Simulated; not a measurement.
**Single-point calculation of Ti3Si**

System: Ti3Si (I4/mmm, 4 atoms in the cell).
Method: DFT PBEsol, scalar-relativistic, plane waves, PAW, PAW set soft_1, spin-polarised.

The structure derives from a Materials Project entry. Figures and captions count atoms from 1; the log counts them from 0 in places.

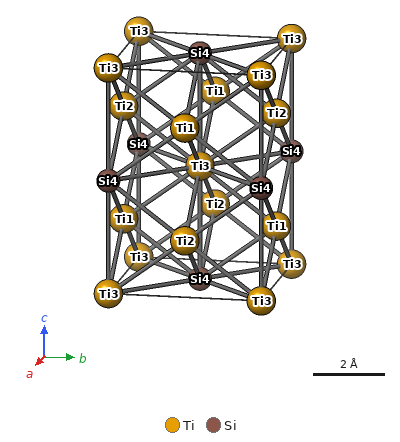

The structure as given in the input (ball-and-stick view of the cell 2 times as large as that of the calculation, set on its symmetry axes, seen slightly off an axis; atoms are numbered from 1 in the order of the input). Near neighbours in the crystal (not all of them lie inside the picture): Ti has 4 Si at 2.74 Å and 4 Ti at 2.74 Å; Ti has 6 Si at 3.11 to 3.28 Å and 8 Ti at 2.74 Å; Si has 14 Ti at 2.74 to 3.28 Å.

The input:
```yaml
crystal:
  lattice:
    - [0.0, 3.1076141993, 3.2785329803]
    - [3.1076141993, 0.0, 3.2785329803]
    - [3.1076141993, 3.1076141993, 0.0]
  atoms:
    - { symbol: Ti, position: [0.75, 0.75, 0.75], spin: 0.19 }
    - { symbol: Ti, position: [0.25, 0.25, 0.25], spin: 0.19 }
    - { symbol: Ti, position: [0.0, 0.0, 0.0], spin: 0.79 }
    - { symbol: Si, position: [0.5, 0.5, 0.5] }
basis:
  ecutwfc: 520.0
kpoints:
  mp_grid: { grid: [12, 12, 12] }
hamiltonian:
  xc: pbesol
  pseudopotentials: { kind: paw, paw: { folder: soft_1 } }
scf:
  occupations: { method: gaussian, width: 0.15 }
output:
  forces: true
  stress: true
  eigenvalues: true
  populations: true
  write_density: true
  write_potential: true
  elf: true
  volumetric_format: npy
magnetization:
  spin_polarized: true
```

Run on 4 threads of Arm Neoverse N1, 98 GiB of memory available, shared host.

Command:
```bash
dft run input.yaml --threads 4 --pin off --max-ram 8192MiB --backend cpu --events-out ev --progress --plain --runs-dir out
```

The program's output:
```
Warning: [file] the record states the generating functional pbe (its physics header spells it `PBE`), which answers neither for hamiltonian.xc's functional nor for the pbesol family's — results may be inconsistent (PPs are generated against a specific XC)
Warning: [file] the record states the generating functional pbe (its physics header spells it `PBE`), which answers neither for hamiltonian.xc's functional nor for the pbesol family's — results may be inconsistent (PPs are generated against a specific XC)
Engine: dft, aarch64-unknown-linux-gnu
Pseudopotentials: kind: paw
Pseudopotential: Ti, paw, valence charge 12, recommended cutoff 420 eV (normal), [file]
Pseudopotential: Si, paw, valence charge 4, recommended cutoff 420 eV (normal), [file]
Functional definition: PBEsol
  exchange = pbesol_x
  correlation = pbesol_c
Crystal: 4 atoms, lattice volume = 63.323 Å³
Basis set: ecut = 520 eV, 1729 PW (Γ), exchange–correlation on 72×72×72 points (8 copies of the dense FFT grid, shifted against one another)
Bands: 25, of which v1, the nominal top of the filled ones, is band 20 counted from 1 (19 counted from 0)
Symmetry: 16 space group operations
Space group: I4/mmm (ITA 139), of the structure as read, at distance tolerance 4.0e-5 Å
Magnetic group: BNS 139.531 (UNI 1191), of the structure as read, at distance tolerance 4.0e-5 Å
k-points: 163 of 1728
Non-local potential: Ti, projectors of the file, l = 0: 3, l = 1: 2, l = 2: 3, l = 3: 1
Non-local potential: Si, projectors of the file, l = 0: 2, l = 1: 2, l = 2: 1
PAW form: soft (Blöchl's): semilocal exchange-correlation on the pseudo side does not see the compensation charge
PAW frozen core: Ti, regenerated for the run's functional, and the local potential with it (the file was generated under x = pbe(κ = 0.804, μ = 0.2195149727645171), c = pbe(β = 0.06672455060314922))
PAW frozen core: Si, regenerated for the run's functional, and the local potential with it (the file was generated under x = pbe(κ = 0.804, μ = 0.2195149727645171), c = pbe(β = 0.06672455060314922))
PAW one-centre angular grid: Ti, 590 points (default); XC on 64 Gauss nodes
PAW one-centre angular grid: Si, 110 points (default); XC on 64 Gauss nodes
Initial density: superposition of atomic densities (chi_scale 0.1, normalization cell)
Starting moments: Σ|m| = 1.17 μB on 3 of 4 sites
Initial wavefunctions: pseudopotential atomic-orbital guess
Functional: x = pbesol(κ = 0.804, μ = 0.12345679012345678), c = pbesol(β = 0.046)
SCF iter   1: F=—  HF=-8044.904906 eV  |F-HF|=—  |Δ(HF+E_count)|=         —  Δρ=3.63e-2 (↑3.63e-2 ↓2.17e-2)  dr2=1.70e0  dr2_m=1.14e-1  M=0.522 μB ∫|m|=0.566 μB  β_m=0.30  ethr=3.10e-3  ⟨swp⟩=5.2  Hψ=30136  notcnv=0
Mixer restart at iter 1: flushing history
preconditioner: auto → Kerker (q_TF=auto, 2.527 Å⁻¹)  [metal: Δε(μ)=0.001 eV  Ē_g=4.355 eV  σ=0.150 eV  W_gap=0.00  n_scr=14 (ndim 8)  ℏωp=18.7 eV  f_vac=0.000  D(μ)=5.99/eV (n_scr^D=64)]
spin=Collinear: Kerker preconditioning applied to the charge; magnetization (m = ρ↑ − ρ↓) channel mixes plain (no charge-response kernel on spin).
SCF iter   2: F=—  HF=-8044.365179 eV  |F-HF|=—  |Δ(HF+E_count)|=   5.40e-1  Δρ=2.19e-2 (↑2.19e-2 ↓1.35e-2)  dr2=6.44e-1  dr2_m=3.90e-2  M=0.653 μB ∫|m|=0.688 μB  β_m=0.51  ethr=3.10e-3  ⟨swp⟩=2.0  Hψ=12608  notcnv=0
SCF iter   3: F=—  HF=-8044.516714 eV  |F-HF|=—  |Δ(HF+E_count)|=   1.52e-1  Δρ=5.56e-3 (↑5.56e-3 ↓3.98e-3)  dr2=5.63e-2  dr2_m=2.31e-3  M=0.893 μB ∫|m|=0.920 μB  β_m=0.76  ethr=1.61e-3  ⟨swp⟩=2.6  Hψ=13342  notcnv=0
SCF iter   4: F=—  HF=-8044.629457 eV  |F-HF|=—  |Δ(HF+E_count)|=   1.13e-1  Δρ=2.92e-3 (↑2.66e-3 ↓2.92e-3)  dr2=1.44e-3  dr2_m=4.20e-3  M=1.096 μB ∫|m|=1.126 μB  β_m=0.88  ethr=1.41e-4  ⟨swp⟩=2.0  Hψ=12616  notcnv=0
SCF iter   5: F=—  HF=-8044.630418 eV  |F-HF|=—  |Δ(HF+E_count)|=   9.61e-4  Δρ=1.97e-3 (↑1.94e-3 ↓1.97e-3)  dr2=4.04e-4  dr2_m=2.13e-3  M=1.186 μB ∫|m|=1.223 μB  β_m=0.94  ethr=3.61e-6  ⟨swp⟩=2.0  Hψ=15665  notcnv=0
SCF iter   6: F=—  HF=-8044.631088 eV  |F-HF|=—  |Δ(HF+E_count)|=   6.70e-4  Δρ=1.56e-3 (↑1.56e-3 ↓9.08e-4)  dr2=1.75e-3  dr2_m=6.30e-4  M=1.302 μB ∫|m|=1.351 μB  β_m=0.87  ethr=1.01e-6  ⟨swp⟩=2.4  Hψ=15201  notcnv=0
SCF iter   7: F=—  HF=-8044.631891 eV  |F-HF|=—  |Δ(HF+E_count)|=   8.03e-4  Δρ=3.44e-4 (↑3.44e-4 ↓2.40e-4)  dr2=7.05e-5  dr2_m=3.64e-5  M=1.325 μB ∫|m|=1.379 μB  β_m=0.93  ethr=1.01e-6  ⟨swp⟩=2.2  Hψ=14348  notcnv=0
SCF iter   8: F=—  HF=-8044.631936 eV  |F-HF|=—  |Δ(HF+E_count)|=   4.43e-5  Δρ=1.28e-4 (↑1.28e-4 ↓5.99e-5)  dr2=1.20e-5  dr2_m=4.01e-6  M=1.334 μB ∫|m|=1.390 μB  β_m=0.97  ethr=1.76e-7  ⟨swp⟩=2.6  Hψ=15067  notcnv=0
SCF iter   9: F=—  HF=-8044.631936 eV  |F-HF|=—  |Δ(HF+E_count)|=   1.96e-7  Δρ=5.63e-5 (↑1.74e-5 ↓5.63e-5)  dr2=2.89e-6  dr2_m=5.65e-7  M=1.333 μB ∫|m|=1.390 μB  β_m=0.98  ethr=3.00e-8  ⟨swp⟩=2.1  Hψ=12306  notcnv=0
SCF iter  10: F=—  HF=-8044.631938 eV  |F-HF|=—  |Δ(HF+E_count)|=   1.66e-6  Δρ=7.62e-6 (↑7.62e-6 ↓7.09e-6)  dr2=6.89e-9  dr2_m=3.02e-8  M=1.336 μB ∫|m|=1.393 μB  β_m=0.99  ethr=7.22e-9  ⟨swp⟩=2.0  Hψ=11247  notcnv=0
SCF iter  11: F=—  HF=-8044.631938 eV  |F-HF|=—  |Δ(HF+E_count)|=   3.26e-9  Δρ=1.26e-6 (↑1.26e-6 ↓8.96e-7)  dr2=2.52e-9  dr2_m=1.99e-10  M=1.336 μB ∫|m|=1.393 μB  β_m=1.00  ethr=1.72e-11  ⟨swp⟩=2.0  Hψ=14144  notcnv=0
SCF iter  12: F=-8044.631938 eV  HF=-8044.631938 eV  |F-HF|=8.87e-10  |Δ(HF+E_count)|=  4.34e-10  Δρ=4.95e-7 (↑4.33e-7 ↓4.95e-7)  dr2=9.53e-10  dr2_m=2.50e-12  M=1.336 μB ∫|m|=1.393 μB  ethr=6.30e-12  ⟨swp⟩=4.1  Hψ=36816  notcnv=0
SCF 1 converged in 12 iterations: F = -8044.631938 eV  dr2 = 9.53e-10
  greatest PAW one-centre occupation: 0.999 electrons in one spin orbital (limit 2), on the Ti atom at site 2 (counted from 0), in its partial waves of l = 0
```

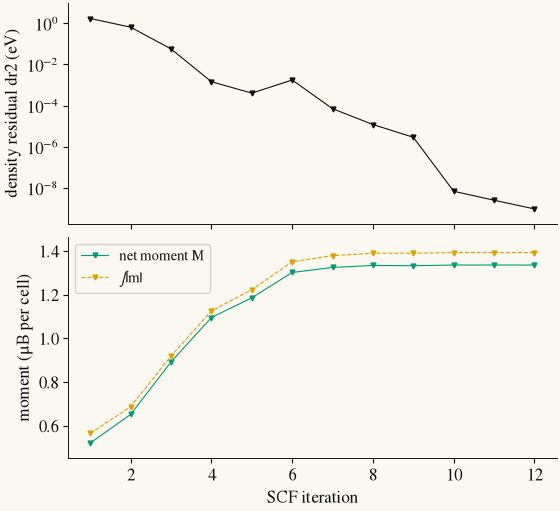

Convergence of the self-consistent field: density residual dr2 and magnetic moment against the SCF iteration. The residual comes down, with one marked jump up, by a factor of about 4, at step 6. The net moment goes from 0.5 to 1.3 μB per cell.

```
the search or the solves at the SCF's close seem to have found levels that the self-consistency loop had missed (the run counts 2). By its estimate they hold under 1e-12 electrons; where the run keeps them, the occupations were computed again with them
SCF converged after 12 iterations
Magnetization: 1.3359 μB (20.6680 up, 19.3320 down)
Absolute magnetization: 1.3973 μB (∫|ρ↑−ρ↓|, with the PAW one-centre terms)
Spin contamination: 0.0371 ħ² per cell (⟨S²⟩ above its minimum at these occupations)
Per-site moments (μB) at R_I (Å): [(0.16576382750333277, 1.1308691548694065), (0.16576382750333246, 1.1308691548694065), (0.7038615823133147, 1.1308691548694065), (-0.021602179653283295, 1.1308691548694065)]
Free energy (F): -8044.631938 eV
Harris-Foulkes:  -8044.631938 eV  (|F-HF|=8.87e-10)
Internal energy: -8044.581958 eV  (E = F + TS)
E sigma→0 (E₀):  -8044.606948 eV
Entropy (-TS):   -0.049979 eV (-12.495 meV/atom)
Fermi energy:    13.215864 eV
--- Per-component energies (eV) ---
  E_band       = -437.309651
  E_kinetic    = 887.580393
  E_local      = -2823.204829  (includes V_loc(G=0)·N_el)
  E_nonlocal   = 210.009292
  E_hartree    = 1148.419200
  E_xc         = -402.791090
  E_vxc        = -484.366431  (∫ρ·V_xc dr)
  E_paw        = -3550.859768  (= ΣΔE_a)
  E_vpaw       = -524.167008  (= ΣTr[D̂ρ^β])
  E_aug_tail   = -0.000073  (compensation charges beyond the density's cutoff)
  E_ewald      = -3514.184798
  E_core_change = 0.449714  (= ΣΔE_core)
  E_smearing   = -0.049979  (= −TS)
  E_closure    = 0.000000  (closes the sum)
  Σ components = -8044.631938   (vs F -8044.631938, Δ=0.00e0)
--- Forces (eV/Å), atoms counted from 1 ---
  atom   1  Ti     0.00000000     0.00000000    -0.00000000
  atom   2  Ti    -0.00000000    -0.00000000     0.00000000
  atom   3  Ti     0.00000000     0.00000000     0.00000000
  atom   4  Si    -0.00000000     0.00000000     0.00000000
  max |Σ_I F_I| component: 2.78e-17 eV/Å
--- Stress (GPa, compression-positive) ---
       -6.670102       0.000000      -0.000000
        0.000000      -6.670102      -0.000000
       -0.000000      -0.000000      -7.129503
  P = ⅓ Tr σ = -6.8232 GPa (-68.232 kbar)
--- Band table (eV; the first three rows and the last of 326) ---
  k-point 0 ↑: bands = ["-43.2230", "-43.1103", "-42.9452", "-19.7203", "-19.6597", "-19.6597", "-19.6208", "-19.6208", "-19.5915", "-19.2420", "-19.2420", "-19.2263", "3.8011", "10.3743", "10.4587", "10.4587", "11.0312", "11.2321", "12.7810", "12.8579", "12.8579", "14.9814", "15.2984", "15.2984", "15.4550"]
  k-point 1 ↑: bands = ["-43.2199", "-43.1111", "-42.9475", "-19.7291", "-19.6830", "-19.6756", "-19.6057", "-19.6050", "-19.5704", "-19.2478", "-19.2412", "-19.2266", "3.8729", "10.2617", "10.3676", "10.4166", "11.1597", "11.3487", "12.7402", "12.8268", "12.8389", "15.0934", "15.1948", "15.1981", "15.3363"]
  k-point 2 ↑: bands = ["-43.2110", "-43.1136", "-42.9541", "-19.7449", "-19.7136", "-19.7008", "-19.5869", "-19.5830", "-19.5307", "-19.2658", "-19.2389", "-19.2231", "4.0801", "9.8947", "10.2722", "10.3484", "11.4573", "11.6264", "12.5770", "12.7792", "12.7934", "14.7452", "14.9323", "15.0809", "15.7065"]
  k-point 162 ↓: bands = ["-43.0125", "-42.9831", "-42.3938", "-19.6107", "-19.6107", "-19.5023", "-19.3320", "-19.2994", "-19.2994", "-18.8317", "-18.6987", "-18.6987", "5.4029", "8.5916", "11.0916", "11.1784", "11.4920", "11.4920", "12.8660", "12.9418", "12.9418", "14.4008", "14.7232", "14.7232", "15.6568"]
--- Löwdin populations: 4 sites ---
  site symbol       q [e]    m [muB]
     0     Ti     11.5825     0.1889
     1     Ti     11.5825     0.1889
     2     Ti     11.8212     0.9155
     3     Si      4.6391    -0.0219
  spilling = 0.009367 (of n_electrons = 40.000000)
```

File populations.tsv:
```
# site	symbol	l	j	q_up	q_dn
# orbitals = lowdin
# n_electrons = 40.000000
# spilling = 0.009367
0	Ti	0_3S	-	0.974098	0.973604
0	Ti	0_4S	-	0.296470	0.290751
0	Ti	1_3P	-	2.995316	2.992718
0	Ti	2_3D	-	1.619788	1.439738
1	Ti	0_3S	-	0.974098	0.973604
1	Ti	0_4S	-	0.296470	0.290751
1	Ti	1_3P	-	2.995316	2.992718
1	Ti	2_3D	-	1.619788	1.439738
2	Ti	0_3S	-	0.971673	0.971757
2	Ti	0_4S	-	0.397598	0.381230
2	Ti	1_3P	-	2.988771	2.987359
2	Ti	2_3D	-	2.010318	1.112539
3	Si	0_3S	-	0.665208	0.667643
3	Si	1_3P	-	1.643402	1.662875
```

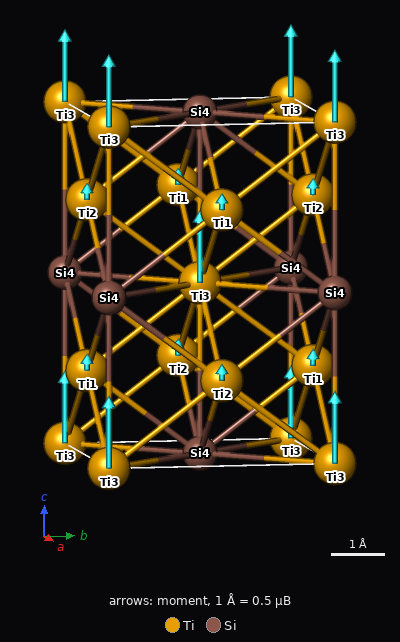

Magnetic moments of the sites as teal arrows (ball-and-stick view of the cell 2 times as large as that of the calculation, set on its symmetry axes, seen slightly off an axis; atoms are numbered from 1 in the order of the input); small moments hardly show. The run is collinear, so the axis drawn is arbitrary. Site moments: Ti3 (0.70 μB); Ti1, Ti2 (0.17 μB). They are counted near the atoms and needn't add up to the moment of the cell.

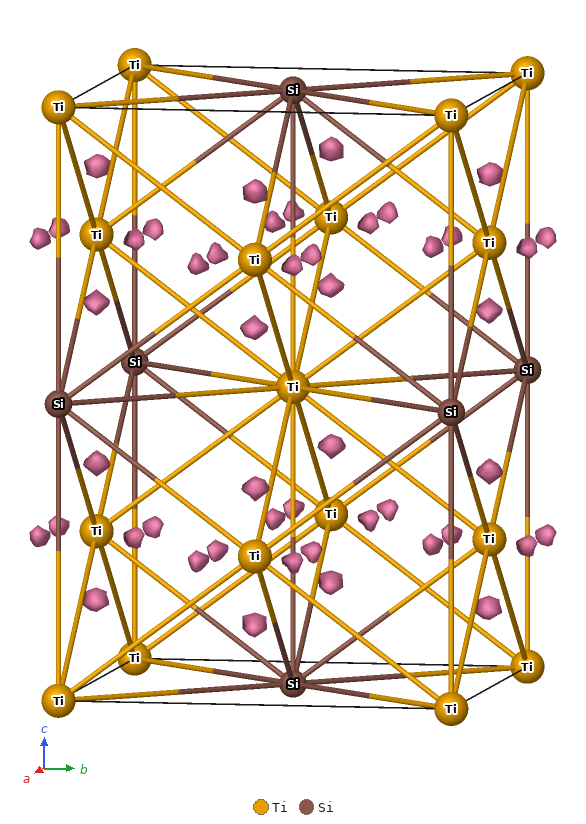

Isosurfaces of the spin density at +0.01 (teal) and −0.01 e/Å³ (pink), seen slightly off an axis. Sticks mark near contacts. The outline is the cell set on symmetry axes. The cell of the calculation (4 atoms) carries 1.3 μB net. Core electrons are frozen (PAW), so the fields are smoothed inside the atomic spheres.

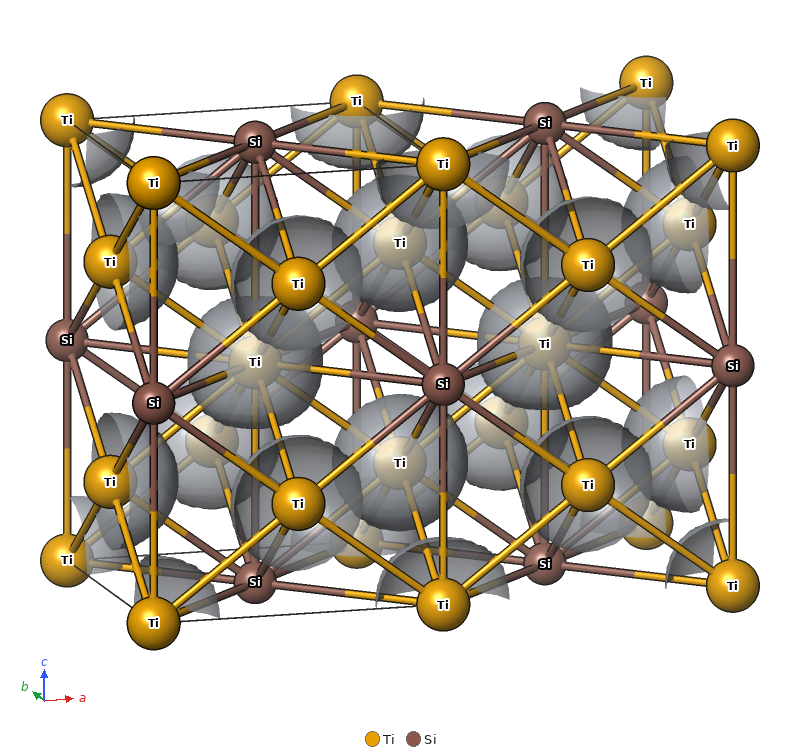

Isosurface of the valence electron density at 0.4 e/Å³ (grey), seen slightly off an axis. Sticks mark near contacts. The outline is the cell set on symmetry axes. At this value the density breaks into separate islands; it holds about 70 % of the electrons treated as valence (semicore included). It is pinched off along the Ti–Ti (2.74 Å), Ti–Si (2.74 Å) and Ti–Si (3.11 Å) contacts. On the grid the lowest density along these lines, outside the cores, is 0.22 e/Å³ (Ti–Ti, 2.74 Å), 0.23 e/Å³ (Ti–Si, 2.74 Å) and 0.18 e/Å³ (Ti–Si, 3.11 Å).

Key numbers:

- outcome: converged
- space group (tolerance 0.01 Å): I4/mmm (139)
- electrons treated: 40
- free energy: −8044.6319 eV
- Fermi energy: 13.216 eV
- gap on the k-point mesh: none (metallic)
- net moment of the cell: 1.34 μB
- integrated absolute moment: 1.40 μB
- pressure: −6.82 GPa
- largest force (length of the vector): under 0.001 eV/Å
- wall time: 39 s (CPU time 2.3 min)
- peak memory: 0.8 GiB

The electronic state found may not be the lowest one. The program warns: the PAW datasets were made with another functional. The cell is under a tension of 6.8 GPa at this level, so it is not at its equilibrium volume.
